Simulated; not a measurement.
**C₄H₈O: one molecule under many settings**

Aim: run C₄H₈O under a spread of inputs, and see what each costs and gives.

Computed with an electronic-structure code, Gaussian basis. Level: the settings change from run to run.

## Step 1: The geometry

The geometry comes from an earlier relaxation with PBE0-D4 in a triple-zeta def2 set; it is a stationary point, not always the lowest conformer.

SMILES `CC(C)C=O`, 13 atoms, charge 0, spin multiplicity 1.

Atoms are counted from 1 here; the program's logs count them from 0.

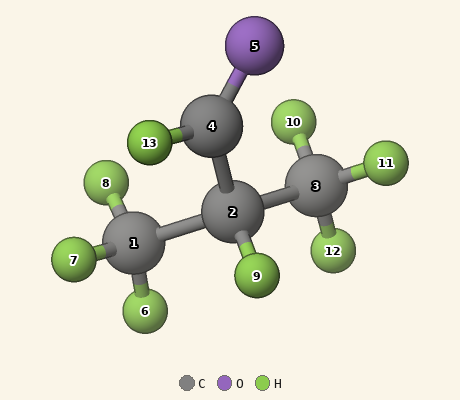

The geometry (carbon grey, oxygen purple, hydrogen green); atoms are numbered from 1 in the order of the file.

## Step 2: RPBE/def2-SVPD

Options: a grid of angular degree 47.

Input file in.yaml:

```yaml
crystal:
  periodic: [false, false, false]
  atoms:
    - {symbol: C, position_ang: [-1.380425, -0.062455, 0.179577]}
    - {symbol: C, position_ang: [0.127428, -0.303160, 0.218485]}
    - {symbol: C, position_ang: [0.760604, -0.329273, -1.157673]}
    - {symbol: C, position_ang: [0.764770, 0.716348, 1.123716]}
    - {symbol: O, position_ang: [1.674383, 1.439187, 0.824491]}
    - {symbol: H, position_ang: [-1.881046, -0.864215, -0.366198]}
    - {symbol: H, position_ang: [-1.809645, -0.021973, 1.184056]}
    - {symbol: H, position_ang: [-1.607922, 0.880605, -0.324339]}
    - {symbol: H, position_ang: [0.293323, -1.267379, 0.723524]}
    - {symbol: H, position_ang: [0.609644, 0.624375, -1.668340]}
    - {symbol: H, position_ang: [1.836438, -0.497717, -1.095226]}
    - {symbol: H, position_ang: [0.318321, -1.118692, -1.768923]}
    - {symbol: H, position_ang: [0.314627, 0.769649, 2.141650]}
basis:
  gaussian: {orbitals: def2-SVPD, final_grid: {core_spheres: 20, valence_spheres: 16, degree: 47}}
hamiltonian: {xc: {name: RPBE}}
```

Command:

```sh
dft run in.yaml --threads 4 --pin off --events-out ev --progress --plain --max-ram 10444MiB
```

The program printed:

```text
Functional definition: RPBE
  name "RPBE"
  cite "Hammer, Hansen & Nørskov, Phys. Rev. B 59, 7413 (1999) doi:10.1103/PhysRevB.59.7413"
  cite "Perdew, Burke & Ernzerhof, Phys. Rev. Lett. 77, 3865 (1996) doi:10.1103/PhysRevLett.77.3865"
  parameter kappa = 0.804
  parameter beta = 0.06672455060314922
  exchange = rpbe_x(kappa = kappa, mu = beta*pi^2/3)
  correlation = pbe_c(beta = beta)
1373 factors; their error is unknown
mean field evaluation 1: about -6309.6107 eV, gradient 7.1e1 eV
mean field evaluation 2: about -6278.7157 eV, gradient 1.3e2 eV
mean field evaluation 4: about -6321.2622 eV, gradient 1.2e1 eV
mean field evaluation 8: about -6321.5631 eV, gradient 2.5e-1 eV
mean field evaluation 16: about -6321.4816 eV, gradient 4.0e-4 eV
mean field -6321.48156486 eV, -232.3101626544 hartree, gradient 4.4e-5 eV, S^2 0.000000; 0 other end points of the search recorded, 0 dependent functions left out
reference -6321.48161271 eV, -232.3101644128 hartree; 20, 20 occupied and 147, 147 virtual orbitals, 1373 factors
Total energy: -6321.48161271 eV, -232.3101644128 hartree
```

Wall time 2.1 s (4 threads of Intel Xeon Platinum 8375C at 2.90GHz, shared host).

## Step 3: BHLYP/cc-pVDZ

Options: density fitting with cc-pVTZ-jkfit, finite nuclei.

Edit in.yaml of step 2 so:

```diff
@@ -17,3 +17,4 @@
 basis:
-  gaussian: {orbitals: def2-SVPD, final_grid: {core_spheres: 20, valence_spheres: 16, degree: 47}}
-hamiltonian: {xc: {name: RPBE}}
+  gaussian: {orbitals: cc-pVDZ, fitting: {mean_field: cc-pVTZ-jkfit}, nuclear_model: gaussian}
+hamiltonian: {xc: {name: BHLYP}}
+output: {forces: true}
```

The command is unchanged.

The program printed:

```text
Functional definition: BHLYP
  name "BHLYP"
  cite "Becke, J. Chem. Phys. 98, 1372 (1993) doi:10.1063/1.464304"
  cite "Becke, Phys. Rev. A 38, 3098 (1988) doi:10.1103/PhysRevA.38.3098"
  cite "Lee, Yang & Parr, Phys. Rev. B 37, 785 (1988) doi:10.1103/PhysRevB.37.785"
  parameter a = 0.5
  exchange = (1 - a)*b88_x + a*exact_x
  correlation = lyp_c
635 factors; integrals over basis functions are off by at most 1.0e-1 eV
mean field evaluation 1: about -6316.5235 eV, gradient 4.9e1 eV
mean field evaluation 2: about -6316.7104 eV, gradient 5.2e1 eV
mean field evaluation 4: about -6321.9251 eV, gradient 2.7e0 eV
mean field evaluation 8: about -6321.9409 eV, gradient 5.3e-2 eV
mean field -6321.94086131 eV, -232.3270414878 hartree, gradient 2.3e-5 eV, S^2 0.000000; 0 other end points of the search recorded, 0 dependent functions left out
the calculation of the forces begins
reference -6321.94101074 eV, -232.3270469792 hartree; 20, 20 occupied and 90, 90 virtual orbitals, 635 factors
Total energy: -6321.94101074 eV, -232.3270469792 hartree
Atom 0 at    -1.380425    -0.062455     0.179577 Å, force     0.020789    -0.027242    -0.022206 eV/Å
Atom 1 at     0.127428    -0.303160     0.218485 Å, force    -0.020640    -0.019274     0.097150 eV/Å
Atom 2 at     0.760604    -0.329273    -1.157673 Å, force     0.019336     0.017236    -0.006448 eV/Å
Atom 3 at     0.764770     0.716348     1.123716 Å, force     0.267806     0.274712     0.007278 eV/Å
Atom 4 at     1.674383     1.439187     0.824491 Å, force    -0.268975    -0.247817     0.052096 eV/Å
Atom 5 at    -1.881046    -0.864215    -0.366198 Å, force    -0.033777    -0.031957    -0.022369 eV/Å
Atom 6 at    -1.809645    -0.021973     1.184056 Å, force    -0.022184    -0.004140     0.038564 eV/Å
Atom 7 at    -1.607922     0.880605    -0.324339 Å, force    -0.025178     0.049525    -0.023466 eV/Å
Atom 8 at     0.293323    -1.267379     0.723524 Å, force     0.001280    -0.008893    -0.015781 eV/Å
Atom 9 at     0.609644     0.624375    -1.668340 Å, force    -0.000900     0.045088    -0.027201 eV/Å
Atom 10 at     1.836438    -0.497717    -1.095226 Å, force     0.040184    -0.007771     0.006684 eV/Å
Atom 11 at     0.318321    -1.118692    -1.768923 Å, force    -0.012530    -0.035280    -0.031494 eV/Å
Atom 12 at     0.314627     0.769649     2.141650 Å, force     0.034789    -0.004187    -0.052806 eV/Å
Dipole moment:    -0.417048    -0.368834     0.026015 e Å
```

It took 0.85 s on 4 threads of Intel Xeon Platinum 8375C at 2.90GHz, shared host.

Largest force 0.384 eV/Å, dipole 2.68 D.

## Step 4: wB97X-V/6-31G

This run has high accuracy, the search for lower states set to full.

Edit in.yaml of step 3 so:

```diff
@@ -17,4 +17,6 @@
 basis:
-  gaussian: {orbitals: cc-pVDZ, fitting: {mean_field: cc-pVTZ-jkfit}, nuclear_model: gaussian}
-hamiltonian: {xc: {name: BHLYP}}
+  gaussian: {orbitals: 6-31G}
+hamiltonian: {xc: {name: wB97X-V}}
+accuracy: high
+scf: {lower_state_search: full}
 output: {forces: true}
```

The command is unchanged.

The program printed:

```text
Functional definition: wB97X-V
  name "wB97X-V"
  cite "Mardirossian & Head-Gordon, Phys. Chem. Chem. Phys. 16, 9904 (2014) doi:10.1039/C3CP54374A"
  cite "Becke, J. Chem. Phys. 107, 8554 (1997) doi:10.1063/1.475007"
  cite "Vydrov & Van Voorhis, J. Chem. Phys. 133, 244103 (2010) doi:10.1063/1.3521275"
  parameter omega = 0.3/bohr
  parameter cx = 0.167
  parameter cx1 = 0.603
  parameter cx2 = 1.194
  parameter css0 = 0.556
  parameter css1 = -0.257
  parameter cos0 = 1.219
  parameter cos1 = -1.850
  parameter b = 6.0
  parameter c = 0.01
  exchange = spin_sum(e_x_unif_sr(omega)*poly(b97_u_x, 1 - cx, cx1, cx2)) + cx*exact_x_sr(omega) + exact_x_lr(omega)
  correlation = spin_sum(e_c_pw_same_spin*poly(b97_u_same, css0, css1))
      + integral(e_c_pw_opposite_spin*poly(b97_u_opposite, cos0, cos1)) + vv10(b, c)
1640 factors; integrals over basis functions are off by at most 3.4e-9 eV
376 factors; integrals over basis functions are off by at most 2.1e-9 eV
mean field evaluation 1: about -6317.1246 eV, gradient 4.5e1 eV
mean field evaluation 2: about -6317.2943 eV, gradient 4.5e1 eV
mean field evaluation 4: about -6321.4735 eV, gradient 6.6e0 eV
mean field evaluation 8: about -6321.5823 eV, gradient 3.5e-1 eV
mean field evaluation 16: about -6321.5828 eV, gradient 2.0e-4 eV
mean field -6321.58278865 eV, -232.3138825601 hartree, gradient 8.0e-8 eV, S^2 0.000000; 0 other end points of the search recorded, 0 dependent functions left out
the calculation of the forces begins
reference -6321.58278853 eV, -232.3138825556 hartree; 20, 20 occupied and 41, 41 virtual orbitals, 1640 factors
Total energy: -6321.58278853 eV, -232.3138825556 hartree
Atom 0 at    -1.380425    -0.062455     0.179577 Å, force    -0.287317     0.040046    -0.058604 eV/Å
Atom 1 at     0.127428    -0.303160     0.218485 Å, force     0.059653    -0.244645     0.325535 eV/Å
Atom 2 at     0.760604    -0.329273    -1.157673 Å, force     0.102251     0.012833    -0.252956 eV/Å
Atom 3 at     0.764770     0.716348     1.123716 Å, force    -2.129102    -1.445213     1.031656 eV/Å
Atom 4 at     1.674383     1.439187     0.824491 Å, force     2.293796     1.782489    -0.775171 eV/Å
Atom 5 at    -1.881046    -0.864215    -0.366198 Å, force    -0.072930    -0.108011    -0.078714 eV/Å
Atom 6 at    -1.809645    -0.021973     1.184056 Å, force    -0.062169     0.003062     0.145662 eV/Å
Atom 7 at    -1.607922     0.880605    -0.324339 Å, force    -0.034447     0.134271    -0.073358 eV/Å
Atom 8 at     0.293323    -1.267379     0.723524 Å, force     0.019738    -0.167849    -0.007355 eV/Å
Atom 9 at     0.609644     0.624375    -1.668340 Å, force    -0.019886     0.143063    -0.076402 eV/Å
Atom 10 at     1.836438    -0.497717    -1.095226 Å, force     0.155126    -0.026837     0.001350 eV/Å
Atom 11 at     0.318321    -1.118692    -1.768923 Å, force    -0.048339    -0.106499    -0.091610 eV/Å
Atom 12 at     0.314627     0.769649     2.141650 Å, force     0.023626    -0.016708    -0.090034 eV/Å
Dipole moment:    -0.445322    -0.391452     0.030889 e Å
```

Wall time 15 s (4 threads of Intel Xeon Platinum 8375C at 2.90GHz, shared host); peak memory 0.41 GiB.

Largest force 3.007 eV/Å, dipole 2.85 D.

## Step 5: CAM-B3LYP/def2-SVP

Set apart from the defaults: coordinates scaled by 1.05, D3(BJ) with three-body dispersion, the search for lower states set to light.

Input file in.yaml:

```yaml
crystal:
  periodic: [false, false, false]
  atoms:
    - {symbol: C, position_ang: [-1.449446, -0.065577, 0.188556]}
    - {symbol: C, position_ang: [0.133800, -0.318318, 0.229410]}
    - {symbol: C, position_ang: [0.798634, -0.345737, -1.215556]}
    - {symbol: C, position_ang: [0.803008, 0.752166, 1.179902]}
    - {symbol: O, position_ang: [1.758102, 1.511146, 0.865715]}
    - {symbol: H, position_ang: [-1.975098, -0.907425, -0.384508]}
    - {symbol: H, position_ang: [-1.900127, -0.023071, 1.243258]}
    - {symbol: H, position_ang: [-1.688318, 0.924636, -0.340555]}
    - {symbol: H, position_ang: [0.307989, -1.330748, 0.759700]}
    - {symbol: H, position_ang: [0.640126, 0.655593, -1.751757]}
    - {symbol: H, position_ang: [1.928260, -0.522603, -1.149987]}
    - {symbol: H, position_ang: [0.334237, -1.174626, -1.857369]}
    - {symbol: H, position_ang: [0.330358, 0.808132, 2.248733]}
basis:
  gaussian: {orbitals: def2-SVP}
hamiltonian: {xc: {name: CAM-B3LYP}, dispersion: d3bjatm}
scf: {lower_state_search: light}
```

The command is unchanged.

The program printed:

```text
Functional definition: CAM-B3LYP
  name "CAM-B3LYP"
  cite "Yanai, Tew & Handy, Chem. Phys. Lett. 393, 51 (2004) doi:10.1016/j.cplett.2004.06.011"
  cite "Iikura, Tsuneda, Yanai & Hirao, J. Chem. Phys. 115, 3540 (2001) doi:10.1063/1.1383587"
  cite "Becke, Phys. Rev. A 38, 3098 (1988) doi:10.1103/PhysRevA.38.3098"
  cite "Lee, Yang & Parr, Phys. Rev. B 37, 785 (1988) doi:10.1103/PhysRevB.37.785"
  cite "Vosko, Wilk & Nusair, Can. J. Phys. 58, 1200 (1980) doi:10.1139/p80-159"
  parameter alpha = 0.19
  parameter beta = 0.46
  parameter omega = 0.33/bohr
  parameter ac = 0.81
  # Exact exchange under (alpha + beta erf(omega r))/r, Becke's under what is left of 1/r.
  exchange = (1 - alpha - beta)*b88_x + beta*b88_x_sr(omega) + alpha*exact_x + beta*exact_x_lr(omega)
  correlation = (1 - ac)*vwn5_c + ac*lyp_c
1239 factors; their error is unknown
310 factors; integrals over basis functions are off by at most 8.1e-6 eV
mean field evaluation 1: about -6311.1642 eV, gradient 5.1e1 eV
mean field evaluation 2: about -6307.4535 eV, gradient 7.1e1 eV
mean field evaluation 4: about -6316.8693 eV, gradient 2.6e0 eV
mean field evaluation 8: about -6316.8850 eV, gradient 6.3e-2 eV
mean field evaluation 16: about -6316.8522 eV, gradient 1.5e-4 eV
mean field -6316.85222225 eV, -232.1400374513 hartree, gradient 5.1e-5 eV, S^2 0.000000; 0 other end points of the search recorded, 0 dependent functions left out
reference -6316.85233038 eV, -232.1400414252 hartree; 20, 20 occupied and 90, 90 virtual orbitals, 1239 factors
Total energy: -6317.02968055 eV, -232.1465589239 hartree
```

Wall time 0.9 s (4 threads of Intel Xeon Platinum 8375C at 2.90GHz, shared host).

(Part 1 of 2 ends here.)
